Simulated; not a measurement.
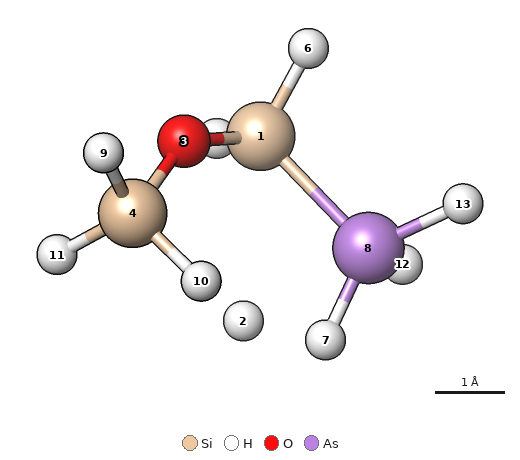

**Figure 1.** The structure as given in the input (ball-and-stick view, seen at a tilt; atoms are numbered from 1 in the order of the input).

## Geometry relaxation of Si2AsH9O (part 1 of 2)

- system: Si2AsH9O
- method: RKS PBE0-D4/def2-SVP

The input holds or restrains some coordinates. Forces given for the steps count only the free coordinates. Figures and captions count atoms from 1; the log counts them from 0 in places.

### Output
```
Functional definition: PBE0
  name "PBE0"
  cite "Adamo & Barone, J. Chem. Phys. 110, 6158 (1999) doi:10.1063/1.478522"
  cite "Perdew, Burke & Ernzerhof, Phys. Rev. Lett. 77, 3865 (1996) doi:10.1103/PhysRevLett.77.3865"
  parent pbe
  parameter a = 0.25
  parameter kappa = 0.804
  parameter beta = 0.06672455060314922
  exchange = (1 - a)*pbe_x(kappa = kappa, mu = beta*pi^2/3) + a*exact_x
  correlation = pbe_c(beta = beta)
1307 factors; integrals over basis functions are off by at most 5.1e-4 eV
mean field evaluation 1: about -78753.0727 eV, gradient 4.7e1 eV
mean field evaluation 2: about -78743.6537 eV, gradient 8.3e1 eV
mean field evaluation 4: about -78757.2043 eV, gradient 1.2e0 eV
mean field evaluation 8: about -78757.2160 eV, gradient 3.6e-2 eV
mean field -78757.21595671 eV, -2894.2743028507 hartree, gradient 7.2e-5 eV, S^2 0.000000; 0 other end points of the search recorded, 0 dependent functions left out
the calculation of the forces begins
reference -78757.21598894 eV, -2894.2743040353 hartree; 39, 39 occupied and 88, 88 virtual orbitals, 1307 factors
relax step   1: F+E_penalty+E_count = -78757.52761245 eV  Δ(F+E_penalty+E_count) = +0.000e0 eV  max|allowed force component| = 6.283e-1 eV/Å  Δτ_max = 0.0000 Å  (24 SCF iters, accepted)
  distance Si 0 - As 7 held at 2.294650 Å   reaction = -1.0912e0 eV/Å
  distance H 1 - H 6 held at 1.579886 Å   reaction = +6.4808e-1 eV/Å
  distance Si 0 - H 1 held at 2.750151 Å   reaction = +2.6553e-1 eV/Å
  distance H 6 - As 7 held at 1.482127 Å   reaction = -1.5136e0 eV/Å
these checks for a lower state are left out or cut short: starts, cluster_reference, orbital_swaps, neighbouring_geometries, increment
1307 factors; integrals over basis functions are off by at most 5.0e-4 eV
mean field evaluation 16: about -78757.3436 eV, gradient 9.0e0 eV
mean field -78757.46378891 eV, -2894.2834105162 hartree, gradient 1.2e-5 eV, S^2 0.000000; 0 other end points of the search recorded, 0 dependent functions left out
[... from here on the field's lines of each further geometry are left out, up to the last ...]
relax step   2: F+E_penalty+E_count = -78757.77202179 eV  Δ(F+E_penalty+E_count) = -2.444e-1 eV  max|allowed force component| = 5.248e-1 eV/Å  Δτ_max = 0.2004 Å  (29 SCF iters, accepted)
relax step   3: F+E_penalty+E_count = -78757.81790160 eV  Δ(F+E_penalty+E_count) = -4.588e-2 eV  max|allowed force component| = 1.922e-1 eV/Å  Δτ_max = 0.0992 Å  (26 SCF iters, accepted)
relax step   4: F+E_penalty+E_count = -78757.84892985 eV  Δ(F+E_penalty+E_count) = -3.103e-2 eV  max|allowed force component| = 1.434e-1 eV/Å  Δτ_max = 0.1999 Å  (28 SCF iters, accepted)
relax step   5: F+E_penalty+E_count = -78757.86430699 eV  Δ(F+E_penalty+E_count) = -1.538e-2 eV  max|allowed force component| = 1.823e-1 eV/Å  Δτ_max = 0.1428 Å  (28 SCF iters, accepted)
relax step   6: F+E_penalty+E_count = -78757.88098891 eV  Δ(F+E_penalty+E_count) = -1.668e-2 eV  max|allowed force component| = 1.097e-1 eV/Å  Δτ_max = 0.1658 Å  (25 SCF iters, accepted)
relax step   7: F+E_penalty+E_count = -78757.88911969 eV  Δ(F+E_penalty+E_count) = -8.131e-3 eV  max|allowed force component| = 1.234e-1 eV/Å  Δτ_max = 0.0852 Å  (25 SCF iters, accepted)
relax step   8: F+E_penalty+E_count = -78757.89434506 eV  Δ(F+E_penalty+E_count) = -5.225e-3 eV  max|allowed force component| = 9.625e-2 eV/Å  Δτ_max = 0.0621 Å  (25 SCF iters, accepted)
relax step   9: F+E_penalty+E_count = -78757.89856587 eV  Δ(F+E_penalty+E_count) = -4.221e-3 eV  max|allowed force component| = 8.829e-2 eV/Å  Δτ_max = 0.0926 Å  (25 SCF iters, accepted)
relax step  10: F+E_penalty+E_count = -78757.90063221 eV  Δ(F+E_penalty+E_count) = -2.066e-3 eV  max|allowed force component| = 8.054e-2 eV/Å  Δτ_max = 0.0682 Å  (24 SCF iters, accepted)
relax step  11: F+E_penalty+E_count = -78757.90231201 eV  Δ(F+E_penalty+E_count) = -1.680e-3 eV  max|allowed force component| = 6.615e-2 eV/Å  Δτ_max = 0.0443 Å  (26 SCF iters, accepted)
relax step  12: F+E_penalty+E_count = -78757.90299360 eV  Δ(F+E_penalty+E_count) = -6.816e-4 eV  max|allowed force component| = 4.170e-2 eV/Å  Δτ_max = 0.0241 Å  (26 SCF iters, accepted)
the calculation of the forces begins
reference -78757.58962359 eV, -2894.2880348552 hartree; 39, 39 occupied and 88, 88 virtual orbitals, 1307 factors
relax step  13: F+E_penalty+E_count = -78757.90313725 eV  Δ(F+E_penalty+E_count) = -1.436e-4 eV  max|allowed force component| = 3.384e-2 eV/Å  Δτ_max = 0.0117 Å  (24 SCF iters, accepted)
  distance Si 0 - As 7 held at 2.294650 Å   reaction = -1.0290e0 eV/Å
  distance H 1 - H 6 held at 1.579886 Å   reaction = +5.4979e-1 eV/Å
  distance Si 0 - H 1 held at 2.750151 Å   reaction = +3.0811e-1 eV/Å
  distance H 6 - As 7 held at 1.482127 Å   reaction = -1.3803e0 eV/Å
1307 factors; integrals over basis functions are off by at most 4.8e-4 eV
mean field evaluation 96: about -78757.5896 eV, gradient 3.9e-4 eV
```

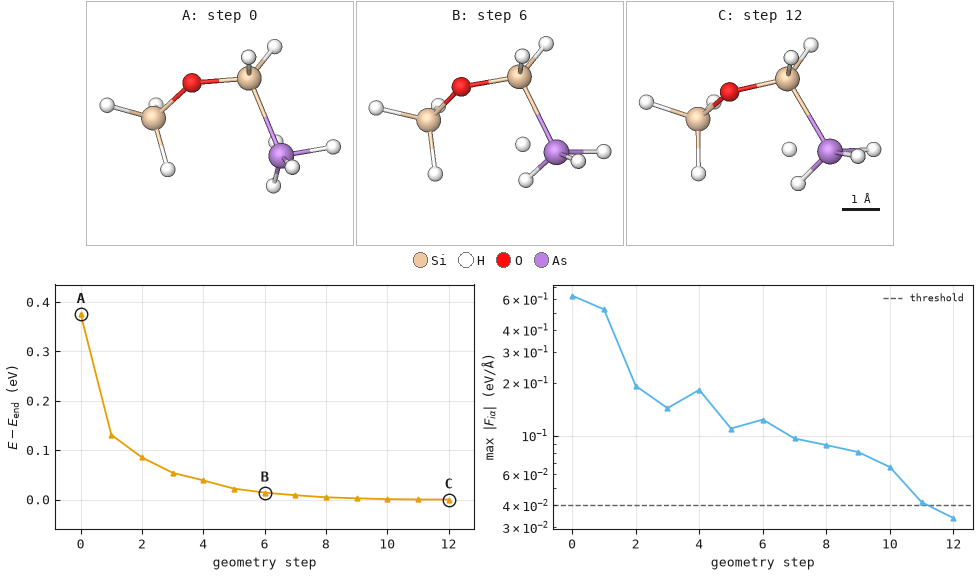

**Figure 2.** Frames of the restrained relaxation (ball-and-stick view, seen at a tilt) above the curves, on which the letters mark them (the first geometry is step 0 here and step 1 in the log).

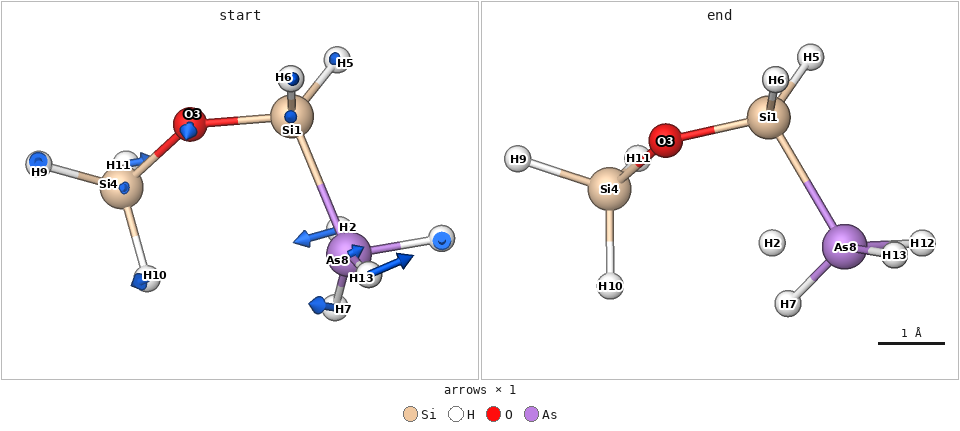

**Figure 3.** Before (left) and after (right) the restrained relaxation, at one scale (ball-and-stick view, seen at a tilt). The blue arrows give the displacements, at true length. Over 12 geometry steps the energy falls by 0.376 eV. The largest force component goes from 0.63 to 0.034 eV/Å. H2 moves most after the best rigid fit: 0.79 Å. Largest moves by element: H 0.79 Å, O 0.40 Å, As 0.28 Å, Si 0.21 Å. Among the contacts that change: O3–Si4 1.632 → 1.688 Å, Si4–H9 1.460 → 1.497 Å, As8–H12 1.467 → 1.498 Å, Si1–O3 1.612 → 1.642 Å. Among the angles that change: Si1–As8–H7 111.4° → 100.4°, Si1–As8–H12 101.1° → 109.7°, H12–As8–H13 92.6° → 98.7°. (Atoms are counted from 1 in the order of the input.)

```
mean field -78757.58959133 eV, -2894.2880336697 hartree, gradient 1.0e-5 eV, S^2 0.000000; 1 other end points of the search recorded, 0 dependent functions left out
the calculation of the forces begins
reference -78757.58962359 eV, -2894.2880348552 hartree; 39, 39 occupied and 88, 88 virtual orbitals, 1307 factors
Total energy: -78757.90316950 eV, -2894.2995574552 hartree
Atom 0 at     0.018831     1.105072     0.837816 Å, force    -0.874085     0.242983     0.068646 eV/Å
Atom 1 at     0.333553    -0.254549    -1.531934 Å, force     0.353170    -0.101883     0.559115 eV/Å
Atom 2 at    -1.134064    -0.063790     0.853400 Å, force     0.023321     0.013790    -0.032752 eV/Å
Atom 3 at    -1.874363    -1.053816    -0.296470 Å, force     0.014614     0.023631     0.033840 eV/Å
Atom 4 at    -0.308601     2.307560     0.025349 Å, force     0.003369    -0.004410     0.003662 eV/Å
Atom 5 at     0.297661     1.517891     2.244409 Å, force    -0.002042    -0.003763    -0.010474 eV/Å
Atom 6 at     1.451303    -0.977445    -0.680996 Å, force    -0.877536    -0.803342    -1.038290 eV/Å
Atom 7 at     1.978926     0.157510     0.112850 Å, force     1.355100     0.640005     0.414812 eV/Å
Atom 8 at    -3.120210    -1.506091     0.399583 Å, force    -0.004422    -0.001098     0.003085 eV/Å
Atom 9 at    -1.056130    -2.263351    -0.585740 Å, force     0.001756    -0.005306    -0.003185 eV/Å
Atom 10 at    -2.262653    -0.307959    -1.523537 Å, force    -0.000950     0.002030    -0.004387 eV/Å
Atom 11 at     2.544337     0.965058    -1.015583 Å, force     0.002328    -0.004561     0.004640 eV/Å
Atom 12 at     3.131508     0.374009     1.161053 Å, force     0.005376     0.001922     0.001289 eV/Å
Dipole moment:     0.525463     0.206705     0.244620 e Å
```

### Trajectory as extended XYZ (Å, eV, eV/Å), 13 frames, from step=1 to step=13
```
13
Properties=species:S:1:pos:R:3:forces:R:3 step=1 energy=-78757.52761
Si   -0.0245    1.1586    0.6515   -0.4985   0.5559   0.0073
H     0.6894    0.3668   -1.8836    0.1950  -0.3760   0.3677
O    -1.3133    0.1912    0.6353   -0.2650   0.2017   0.4357
Si   -1.9255   -1.1210   -0.1167   -0.0656  -0.1277  -0.0480
H    -0.2837    2.3482   -0.1525    0.2138   0.5152  -0.1920
H     0.1662    1.4878    2.0788    0.4431   0.2224   0.2323
H     1.6323   -0.7318   -1.2511   -0.9660  -0.2307  -1.3370
As    1.8255   -0.0617    0.0567    1.2787  -0.1825   1.3729
H    -2.8495   -1.6312    0.8923   -0.5172  -0.5695   0.1203
H    -0.8109   -2.0486   -0.3765    0.1889  -0.4146  -0.1643
H    -2.5752   -0.6631   -1.3385   -0.3915  -0.1133  -0.5852
H     2.6868    0.9850   -0.5038    0.4818   0.6283  -0.3481
H     2.7825   -0.2801    1.3083   -0.0975  -0.1093   0.1385
13
Properties=species:S:1:pos:R:3:forces:R:3 step=2 energy=-78757.77202
Si   -0.0001    1.1574    0.6354   -0.3091   0.8942   0.2934
H     0.5320    0.3054   -1.9247    0.4872  -0.4699   0.7210
O    -1.3103    0.1896    0.6301   -0.0243   0.0685   0.2503
Si   -1.9544   -1.1256   -0.1309   -0.1242  -0.4163  -0.2550
H    -0.1867    2.3937   -0.1566    0.0296   0.0743   0.0213
H     0.3270    1.5027    2.0573   -0.1311   0.1032  -0.0378
H     1.4858   -0.6708   -1.1288   -1.0075  -0.3250  -1.9202
As    1.9227    0.0224    0.1062    1.4430  -0.0489   1.4507
H    -2.9167   -1.7320    0.8264   -0.0804  -0.0558   0.0035
H    -0.8681   -2.1047   -0.4229    0.0323  -0.0578  -0.0194
H    -2.6422   -0.7282   -1.3816   -0.0862   0.0141  -0.0997
H     2.7948    1.0730   -0.5157    0.0021   0.0254  -0.0592
H     2.8161   -0.2828    1.4060   -0.2314   0.1940  -0.3489
13
Properties=species:S:1:pos:R:3:forces:R:3 step=3 energy=-78757.81790
Si    0.0205    1.1851    0.6722   -0.6832   0.6351   0.1551
H     0.4670    0.2494   -1.8750    0.5225  -0.4454   0.6071
O    -1.2823    0.1927    0.6396   -0.0325   0.0085   0.1653
Si   -1.9189   -1.1214   -0.1544   -0.0967  -0.1922  -0.1689
H    -0.1550    2.4314   -0.1141    0.0320  -0.0100  -0.0125
H     0.3084    1.5646    2.0965   -0.0388  -0.0467  -0.1006
H     1.4554   -0.7230   -1.1177   -1.1249  -0.2978  -1.7979
As    1.9000    0.0012    0.0965    1.4437   0.2818   1.3853
H    -2.8975   -1.7476    0.7835    0.0191   0.0113  -0.0211
H    -0.8351   -2.1080   -0.4498   -0.0005   0.0189   0.0062
H    -2.6198   -0.7201   -1.4049    0.0226   0.0208   0.0057
H     2.7646    1.0448   -0.5588   -0.0208  -0.0739  -0.0375
H     2.7928   -0.2489    1.3866   -0.0427   0.0897  -0.1862
13
Properties=species:S:1:pos:R:3:forces:R:3 step=4 energy=-78757.84893
Si    0.0177    1.1914    0.7192   -0.8419   0.3523   0.1000
H     0.4392    0.1617   -1.7959    0.4056  -0.4649   0.6630
O    -1.2848    0.1860    0.6716    0.0489   0.1083   0.1054
Si   -1.9014   -1.0973   -0.2000    0.1013  -0.0672  -0.0460
H    -0.1360    2.4365   -0.0728   -0.0064   0.0141   0.0064
H     0.2916    1.5439    2.1475   -0.0384   0.0244  -0.0441
H     1.3586   -0.8306   -0.9798   -1.0608  -0.4095  -1.6764
As    1.8888    0.0036    0.1245    1.5770   0.5918   1.0058
H    -2.8857   -1.7731    0.6959   -0.0060   0.0240  -0.0164
H    -0.7927   -2.0489   -0.5059   -0.0460  -0.0609  -0.0084
H    -2.5808   -0.6491   -1.4433   -0.0061   0.0344  -0.0253
H     2.6954    0.9642   -0.7105   -0.0454  -0.1146   0.0266
H     2.8901   -0.0881    1.3499   -0.0818  -0.0323  -0.0906
```

The PBE0-D4/def2-SVP run behind this (13 atoms in its input) took 17 s of wall time on 8 threads of Arm Neoverse V2. The command was `dft run in.yaml --threads 8 --pin off --events-out ev --progress --plain --max-ram 19148MiB`. The host was shared, and the program was a development build.
